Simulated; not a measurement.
## Collinear magnetic orders of Mn3Sn

A self-consistent run ends on one state, which hangs on the start. Several orders of Mn3Sn are therefore started and their energies compared.

Main program and level: unnamed code; PBEsol; plane-wave spin-polarised DFT, collinear, default PAW files, self-consistent single point.

**Measured values to reproduce.**

“Flat band-engineered spin-density wave and the emergent multi-k magnetic state in the topological kagome metal Mn3Sn” (2023, arxiv:2306.04312) quotes from earlier work for Mn3Sn, hexagonal kagome, inverse triangular antiferromagnet (bulk crystal): moment (ordered moment per Mn, earlier study) 3 ± 0.01 μB [literature value from an earlier study, temperature not stated; this work finds about …].

In doubt: warnings of the run leave room for a lower electronic state, so energies may not be the lowest and differences between runs may mislead.

### Step 1. The structure

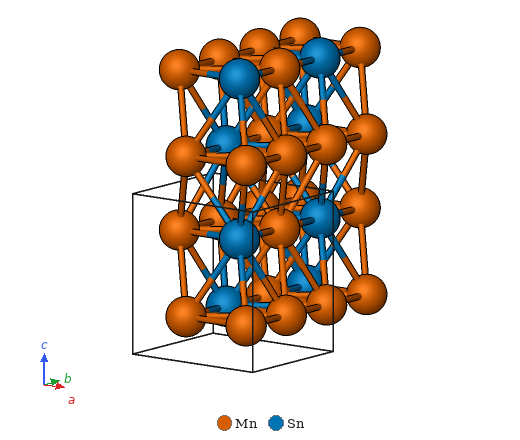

Start, viewed slightly off an axis; manganese orange, tin blue. 1×2×2 cells are drawn.

### Step 2. Order 1, typed as ferro ++++++

The density is converged from the given moments; the state reached depends on that start.

All moments start parallel, the simplest order.

Contents of input.yaml:

```yaml
crystal:
  lattice:
    - [5.67, 0.0, 0.0]
    - [-2.835, 4.9103640395, 0.0]
    - [0.0, 0.0, 4.53]
  atoms:
    - { symbol: Mn, position: [0.833, 0.666, 0.25], spin: 3.5 }
    - { symbol: Mn, position: [0.167, 0.833, 0.75], spin: 3.5 }
    - { symbol: Mn, position: [0.334, 0.167, 0.25], spin: 3.5 }
    - { symbol: Mn, position: [0.167, 0.334, 0.75], spin: 3.5 }
    - { symbol: Mn, position: [0.833, 0.167, 0.25], spin: 3.5 }
    - { symbol: Mn, position: [0.666, 0.833, 0.75], spin: 3.5 }
    - { symbol: Sn, position: [0.3333333333, 0.6666666667, 0.25] }
    - { symbol: Sn, position: [0.6666666667, 0.3333333333, 0.75] }
magnetization:
  spin_polarized: true
kpoints:
  mp_grid: { grid: [8, 8, 8] }
hamiltonian:
  xc: pbesol
scf:
  occupations: { method: fermi_dirac, width: 0.15 }
checkpoint:
  write: ground.run
  compress: false
  write_wavefunctions: false
  write_every: 100000
```

Launch:

```
$ dft run input.yaml --threads 4 --pin off --max-ram 8192MiB --backend cpu --events-out ev --progress --plain --runs-dir out
```

Numbers of over 12 decimals in the logs are rounded to 6 here.

Log:

```text
band count auto-derived: 85 (N_el = 118.0; filled up to band 59; 84 by the electrons, moments and atoms)
Engine: dft, aarch64-unknown-linux-gnu
Pseudopotentials: kind: paw
Pseudopotential: Mn, paw, valence charge 15, recommended cutoff 420 eV (normal), Mn.paw
Pseudopotential: Sn, paw, valence charge 14, recommended cutoff 420 eV (normal), Sn.paw
Functional definition: PBEsol
  exchange = pbesol_x
  correlation = pbesol_c
Crystal: 8 atoms, lattice volume = 126.123 Å³
Basis set: ecut = 420 eV, 2451 PW (Γ)
Bands: 85, of which v1, the nominal top of the filled ones, is band 59 counted from 1 (58 counted from 0)
Symmetry: 24 space group operations
Space group: P63/mmc (ITA 194), of the structure as read, at distance tolerance 5.0e-5 Å
Magnetic group: BNS 194.263 (UNI 1493), of the structure as read, at distance tolerance 5.0e-5 Å
k-points: 50 of 512
Non-local potential: Mn, projectors of the file, l = 0: 3, l = 1: 2, l = 2: 3, l = 3: 1
Non-local potential: Sn, projectors of the file, l = 0: 2, l = 1: 2, l = 2: 2, l = 3: 2
PAW form: soft (Blöchl's): semilocal exchange-correlation on the pseudo side does not see the compensation charge
PAW frozen core: Mn, regenerated for the run's functional, and the local potential with it (the file was generated under x = pbe(κ = 0.804, μ = 0.219515), c = pbe(β = 0.066725))
PAW frozen core: Sn, regenerated for the run's functional, and the local potential with it (the file was generated under x = pbe(κ = 0.804, μ = 0.219515), c = pbe(β = 0.066725))
PAW one-centre angular grid: Mn, 590 points (default); XC on 64 Gauss nodes
PAW one-centre angular grid: Sn, 590 points (default); XC on 64 Gauss nodes
Initial density: superposition of atomic densities (chi_scale 0.1, normalization cell)
Starting moments: Σ|m| = 21 μB on 6 of 8 sites
Initial wavefunctions: pseudopotential atomic-orbital guess
Functional: x = pbesol(κ = 0.804, μ = 0.123457), c = pbesol(β = 0.046)
iter 1 solved again at ethr=2.18e-3 eV; its pass at ethr=3.10e-3 eV (dr2=2.58e0 eV) is discarded
SCF iter   1: F=—  HF=-35108.222675 eV  |F-HF|=—  |Δ(HF+E_count)|=         —  Δρ=5.64e-2 (↑5.64e-2 ↓2.63e-2)  dr2=2.59e0  dr2_m=1.61e0  M=17.039 μB ∫|m|=17.615 μB  β_m=0.30  ethr=2.18e-3  ⟨swp⟩=1.9  Hψ=41245  notcnv=0
Mixer restart at iter 1: flushing history
preconditioner: auto → Kerker (q_TF=auto, 2.698 Å⁻¹)  [metal: Δε(μ)=0.007 eV  Ē_g=11.838 eV  σ=0.150 eV  W_gap=0.01  n_scr=44 (ndim 8)  ℏωp=27.7 eV  f_vac=0.000  D(μ)=10.11/eV (n_scr^D=130)]
spin=Collinear: Kerker preconditioning applied to the charge; magnetization (m = ρ↑ − ρ↓) channel mixes plain (no charge-response kernel on spin).
SCF iter   2: F=—  HF=-35107.310649 eV  |F-HF|=—  |Δ(HF+E_count)|=   9.12e-1  Δρ=1.30e-2 (↑1.16e-2 ↓1.30e-2)  dr2=8.12e-1  dr2_m=6.12e-2  M=18.555 μB ∫|m|=19.219 μB  β_m=0.32  ethr=2.18e-3  ⟨swp⟩=2.5  Hψ=12622  notcnv=0
SCF iter   3: F=—  HF=-35108.321700 eV  |F-HF|=—  |Δ(HF+E_count)|=    1.01e0  Δρ=1.28e-2 (↑1.28e-2 ↓9.44e-3)  dr2=7.25e-1  dr2_m=4.19e-2  M=18.752 μB ∫|m|=19.472 μB  β_m=0.66  ethr=6.88e-4  ⟨swp⟩=2.0  Hψ=11076  notcnv=0  defer=288
SCF iter   4: F=—  HF=-35109.972693 eV  |F-HF|=—  |Δ(HF+E_count)|=    1.65e0  Δρ=3.81e-3 (↑3.71e-3 ↓3.81e-3)  dr2=1.76e-1  dr2_m=7.98e-4  M=18.533 μB ∫|m|=19.390 μB  β_m=0.83  ethr=6.14e-4  ⟨swp⟩=3.5  Hψ=16094  notcnv=0  defer=476
SCF iter   5: F=—  HF=-35109.898780 eV  |F-HF|=—  |Δ(HF+E_count)|=         —  Δρ=1.49e-3 (↑1.49e-3 ↓8.30e-4)  dr2=6.53e-3  dr2_m=6.36e-4  M=18.498 μB ∫|m|=19.359 μB  β_m=0.83  ethr=1.49e-4  ⟨swp⟩=2.1  Hψ=13125  notcnv=0  defer=509
Mixer restart at iter 5: flushing history
SCF iter   6: F=—  HF=-35109.910276 eV  |F-HF|=—  |Δ(HF+E_count)|=   1.15e-2  Δρ=2.23e-3 (↑2.23e-3 ↓7.78e-4)  dr2=8.12e-3  dr2_m=6.78e-4  M=18.473 μB ∫|m|=19.325 μB  β_m=0.92  ethr=5.53e-6  ⟨swp⟩=2.2  Hψ=12349  notcnv=0  defer=509
SCF iter   7: F=—  HF=-35109.913701 eV  |F-HF|=—  |Δ(HF+E_count)|=   3.43e-3  Δρ=2.07e-3 (↑2.07e-3 ↓7.36e-4)  dr2=1.52e-3  dr2_m=2.06e-3  M=18.558 μB ∫|m|=19.411 μB  β_m=0.74  ethr=5.53e-6  ⟨swp⟩=2.0  Hψ=14995  notcnv=0  defer=510
SCF iter   8: F=—  HF=-35109.912230 eV  |F-HF|=—  |Δ(HF+E_count)|=   1.47e-3  Δρ=3.91e-4 (↑2.67e-4 ↓3.91e-4)  dr2=1.47e-4  dr2_m=9.92e-5  M=18.532 μB ∫|m|=19.384 μB  β_m=0.87  ethr=1.29e-6  ⟨swp⟩=2.0  Hψ=13807  notcnv=0  defer=510
SCF iter   9: F=—  HF=-35109.912230 eV  |F-HF|=—  |Δ(HF+E_count)|=   8.27e-8  Δρ=8.79e-5 (↑8.79e-5 ↓5.46e-5)  dr2=6.40e-6  dr2_m=4.40e-6  M=18.541 μB ∫|m|=19.394 μB  β_m=0.85  ethr=1.25e-7  ⟨swp⟩=2.0  Hψ=10763  notcnv=0  defer=510
SCF iter  10: F=—  HF=-35109.912228 eV  |F-HF|=—  |Δ(HF+E_count)|=   2.44e-6  Δρ=1.57e-5 (↑1.09e-5 ↓1.57e-5)  dr2=1.08e-6  dr2_m=4.26e-8  M=18.541 μB ∫|m|=19.394 μB  β_m=0.92  ethr=5.42e-9  ⟨swp⟩=2.5  Hψ=12431  notcnv=0  defer=510
SCF iter  11: F=—  HF=-35109.912228 eV  |F-HF|=—  |Δ(HF+E_count)|=   3.55e-7  Δρ=5.33e-6 (↑5.33e-6 ↓3.48e-6)  dr2=3.13e-8  dr2_m=1.49e-8  M=18.542 μB ∫|m|=19.395 μB  β_m=0.96  ethr=9.18e-10  ⟨swp⟩=2.0  Hψ=11028  notcnv=0  defer=510
SCF iter  12: F=-35109.912228 eV  HF=-35109.912228 eV  |F-HF|=1.31e-8  |Δ(HF+E_count)|=   2.15e-8  Δρ=2.12e-6 (↑2.12e-6 ↓1.73e-6)  dr2=1.88e-8  dr2_m=6.81e-11  M=18.542 μB ∫|m|=19.395 μB  ethr=2.65e-11  ⟨swp⟩=1.8  Hψ=21682  notcnv=0
SCF 1 converged in 12 iterations: F = -35109.912228 eV  dr2 = 1.88e-8
  greatest PAW one-centre occupation: 1.002 electrons in one spin orbital (limit 2), on the Mn atom at site 5 (counted from 0), in its partial waves of l = 1
WARN: an SCF from ferrimagnetic starting moments (-3.50, 3.50, 3.50, -3.50, 3.50, 3.50, 0.00, 0.00 Bohr magnetons, atom by atom) was not made, by what the run has read of turns of its moments that order reads lower: the deck asks for what bars it, or types moments that do (magnetization.spin_polarized, in the input reference, names some of the keys), or the run goes by scf.lower_state_search: light, the default, which as a rule tries one only behind a close that has lost an order of both signs, or on which an open d or half-filled 4f shell of a PAW file has lost a moment that was set nearer to Hund's than to what is left; [rest of the remark cut]
SCF converged after 12 iterations
Magnetization: 18.5419 μB (68.2709 up, 49.7291 down)
Absolute magnetization: 19.4023 μB (∫|ρ↑−ρ↓|, with the PAW one-centre terms)
Spin contamination: 0.3513 ħ² per cell (⟨S²⟩ above its minimum at these occupations)
Per-site moments (μB) at R_I (Å): [(3.080020, 1.151946), (3.080020, 1.151946), (3.080020, 1.151946), (3.080020, 1.151946), (3.080020, 1.151946), (3.080020, 1.151946), (-0.120629, 1.151946), (-0.120629, 1.151946)]
Free energy (F): -35109.912228 eV
Harris-Foulkes:  -35109.912228 eV  (|F-HF|=1.31e-8)
Internal energy: -35109.315093 eV  (E = F + TS)
E sigma→0 (E₀):  -35109.613660 eV
Entropy (-TS):   -0.597135 eV (-74.642 meV/atom)
Fermi energy:    14.970192 eV
--- Per-component energies (eV) ---
  E_band       = -1435.775591
  E_kinetic    = 2200.383886
  E_local      = -12713.428188  (includes V_loc(G=0)·N_el)
  E_nonlocal   = 1426.807542
  E_hartree    = 5622.369670
  E_xc         = -1428.664798
  E_vxc        = -1055.832586  (∫ρ·V_xc dr)
  E_paw        = -15779.280601  (= ΣΔE_a)
  E_vpaw       = -2538.427830  (= ΣTr[D̂ρ^β])
  E_aug_tail   = -0.000058  (compensation charges beyond the density's cutoff)
  E_ewald      = -14439.090126
  E_core_change = 1.587581  (= ΣΔE_core)
  E_smearing   = -0.597135  (= −TS)
  E_closure    = -0.000000  (closes the sum)
  Σ components = -35109.912228   (vs F -35109.912228, Δ=0.00e0)
```

Elapsed: 30 s, on 4 threads of Arm Neoverse V1, shared host; peak memory 1.1 GiB; 1.8 min of CPU time.

Site moment by atom:

| atom | site moment (μB) |
| --- | --- |
| Mn1 | 3.08 |
| Mn2 | 3.08 |
| Mn3 | 3.08 |
| Mn4 | 3.08 |
| Mn5 | 3.08 |
| Mn6 | 3.08 |
| Sn7 | -0.12 |
| Sn8 | -0.12 |

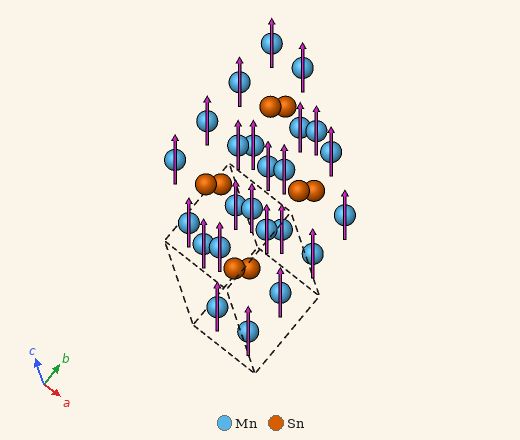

Site moment as arrows, the longest 3.08 μB. Up and down stand for the sign. Arrows give size and sign along the axis of quantisation, drawn up and down the page. 1×2×2 cells are drawn.

The run ends ferromagnetic, with moments up to 3.08 μB.

### Step 3. Start 2: antiferro +−+−+−

Now an order with opposed moments, at the same cutoff and smearing.

input.yaml, the sections that differ from step 2:

```yaml
crystal:
  lattice:
    - [5.67, 0.0, 0.0]
    - [-2.835, 4.9103640395, 0.0]
    - [0.0, 0.0, 4.53]
  atoms:
    - { symbol: Mn, position: [0.833, 0.666, 0.25], spin: 3.5 }
    - { symbol: Mn, position: [0.167, 0.833, 0.75], spin: -3.5 }
    - { symbol: Mn, position: [0.334, 0.167, 0.25], spin: 3.5 }
    - { symbol: Mn, position: [0.167, 0.334, 0.75], spin: -3.5 }
    - { symbol: Mn, position: [0.833, 0.167, 0.25], spin: 3.5 }
    - { symbol: Mn, position: [0.666, 0.833, 0.75], spin: -3.5 }
    - { symbol: Sn, position: [0.3333333333, 0.6666666667, 0.25] }
    - { symbol: Sn, position: [0.6666666667, 0.3333333333, 0.75] }
# magnetization, kpoints, hamiltonian, scf, checkpoint: as in step 2
```

Log:

```text
[...]
Crystal: 8 atoms, lattice volume = 126.123 Å³
Basis set: ecut = 420 eV, 2451 PW (Γ)
Bands: 85, of which v1, the nominal top of the filled ones, is band 59 counted from 1 (58 counted from 0)
Symmetry: 12 space group operations
[...]
k-points: 50 of 512 (time reversal used)
[...]
Starting moments: Σ|m| = 21 μB on 6 of 8 sites
Starting magnetic order: antiferromagnet; an inversion exchanges its spin sublattices: spin-degenerate at every k-point
[...]
SCF iter  13: F=-35110.099379 eV  HF=-35110.099379 eV  |F-HF|=1.41e-8  |Δ(HF+E_count)|=   2.33e-9  Δρ=1.92e-6 (↑1.92e-6 ↓1.69e-6)  dr2=1.58e-8  dr2_m=1.51e-10  M=0.000 μB ∫|m|=18.373 μB  ethr=2.63e-11  ⟨swp⟩=1.0  Hψ=20565  notcnv=0
SCF 1 converged in 13 iterations: F = -35110.099379 eV  dr2 = 1.58e-8
[...]
SCF converged after 13 iterations
Magnetization: 0.0000 μB (59.0000 up, 59.0000 down)
Absolute magnetization: 18.3832 μB (∫|ρ↑−ρ↓|, with the PAW one-centre terms)
[...]
Per-site moments (μB) at R_I (Å): [(2.931063, 1.151946), (-2.931064, 1.151946), (2.931063, 1.151946), (-2.931064, 1.151946), (2.931063, 1.151946), (-2.931064, 1.151946), (-0.00625237, 1.151946), (0.00625203, 1.151946)]
Free energy (F): -35110.099379 eV
[...]
Internal energy: -35109.347959 eV  (E = F + TS)
E sigma→0 (E₀):  -35109.723669 eV
Entropy (-TS):   -0.751420 eV (-93.927 meV/atom)
Fermi energy:    15.048812 eV
[...]
```

Run time: 47 s. Hardware: 4 threads; peak memory 1.1 GiB.

Site moment by atom:

| atom | site moment (μB) |
| --- | --- |
| Mn1 | 2.93 |
| Mn2 | -2.93 |
| Mn3 | 2.93 |
| Mn4 | -2.93 |
| Mn5 | 2.93 |
| Mn6 | -2.93 |
| Sn7 | -0.01 |
| Sn8 | 0.01 |

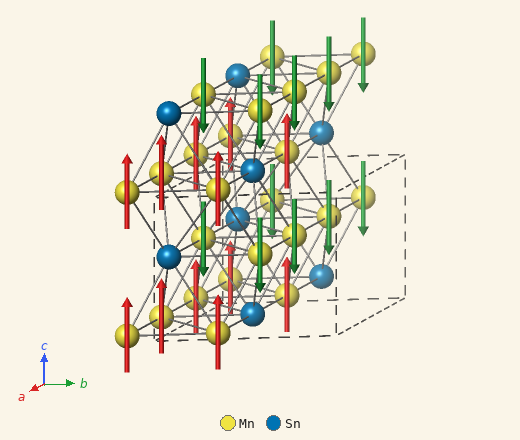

Site moment as arrows, the longest 2.93 μB. Up and down stand for the sign. Arrows give size and sign along the axis of quantisation, drawn up and down the page. The two directions have two colours. 2×1×2 cells are drawn.

The run ends antiferromagnetic, with moments up to 2.93 μB, 23.4 meV an atom below the first run in free energy.

### Step 4. Run 3 (antiferro ++−+−−)

The density is converged from the given moments; the state reached depends on that start.

input.yaml, the sections that differ from step 3:

```yaml
crystal:
  lattice:
    - [5.67, 0.0, 0.0]
    - [-2.835, 4.9103640395, 0.0]
    - [0.0, 0.0, 4.53]
  atoms:
    - { symbol: Mn, position: [0.833, 0.666, 0.25], spin: 3.5 }
    - { symbol: Mn, position: [0.167, 0.833, 0.75], spin: 3.5 }
    - { symbol: Mn, position: [0.334, 0.167, 0.25], spin: -3.5 }
    - { symbol: Mn, position: [0.167, 0.334, 0.75], spin: 3.5 }
    - { symbol: Mn, position: [0.833, 0.167, 0.25], spin: -3.5 }
    - { symbol: Mn, position: [0.666, 0.833, 0.75], spin: -3.5 }
    - { symbol: Sn, position: [0.3333333333, 0.6666666667, 0.25] }
    - { symbol: Sn, position: [0.6666666667, 0.3333333333, 0.75] }
# magnetization, kpoints, hamiltonian, scf, checkpoint: as in step 3
```

Log:

```text
[...]
Crystal: 8 atoms, lattice volume = 126.123 Å³
Basis set: ecut = 420 eV, 2451 PW (Γ)
Bands: 85, of which v1, the nominal top of the filled ones, is band 59 counted from 1 (58 counted from 0)
Symmetry: 2 space group operations
[...]
k-points: 170 of 512 (time reversal used)
[...]
Starting moments: Σ|m| = 21 μB on 6 of 8 sites
[...]
Per-site moments (μB) at R_I (Å): [(3.147917, 1.151946), (2.889074, 1.151946), (-3.065372, 1.151946), (3.065383, 1.151946), (-2.889078, 1.151946), (-3.147922, 1.151946), (-0.00174478, 1.151946), (0.00174504, 1.151946)]
Free energy (F): -35110.224734 eV
[...]
Internal energy: -35109.496206 eV  (E = F + TS)
E sigma→0 (E₀):  -35109.860470 eV
Entropy (-TS):   -0.728528 eV (-91.066 meV/atom)
Fermi energy:    15.103966 eV
[...]
[key lines of the parts left out:]
SCF converged after 15 iterations
Magnetization: -0.0000 μB (59.0000 up, 59.0000 down)
```

It took 3 min on 4 threads; peak memory 2.5 GiB; 12 min of CPU time.

Site moment by atom:

| atom | site moment (μB) |
| --- | --- |
| Mn1 | 3.15 |
| Mn2 | 2.89 |
| Mn3 | -3.07 |
| Mn4 | 3.07 |
| Mn5 | -2.89 |
| Mn6 | -3.15 |
| Sn7 | 0.00 |
| Sn8 | 0.00 |

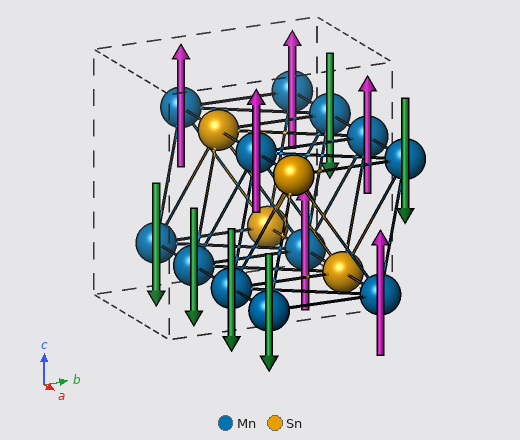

Site moment as arrows, the longest 3.15 μB. Up and down stand for the sign. Arrows give size and sign along the axis of quantisation, drawn up and down the page. The two directions have two colours. 2×1×1 cells are drawn.

The run ends antiferromagnetic, with moments up to 3.15 μB, 39.1 meV an atom below the first run in free energy.

[end of part 1 of 2]

[Logs and program files are shortened in this print: banners, set-up blocks, solver, clock and traceback lines can be left out without a mark of their own.]

[Logs are printed without paths, hosts, clocks, repeated set-up lines and the standing remarks that a program may print on its own settings, such as how far it seeks lower states.]

[Hosts, paths, dates, database ids (printed as entryN), source tags and the programs' standing remarks are cut or masked in the printed files.]

[Where a cell is said to come from a database of computed structures, the database is the Materials Project.]
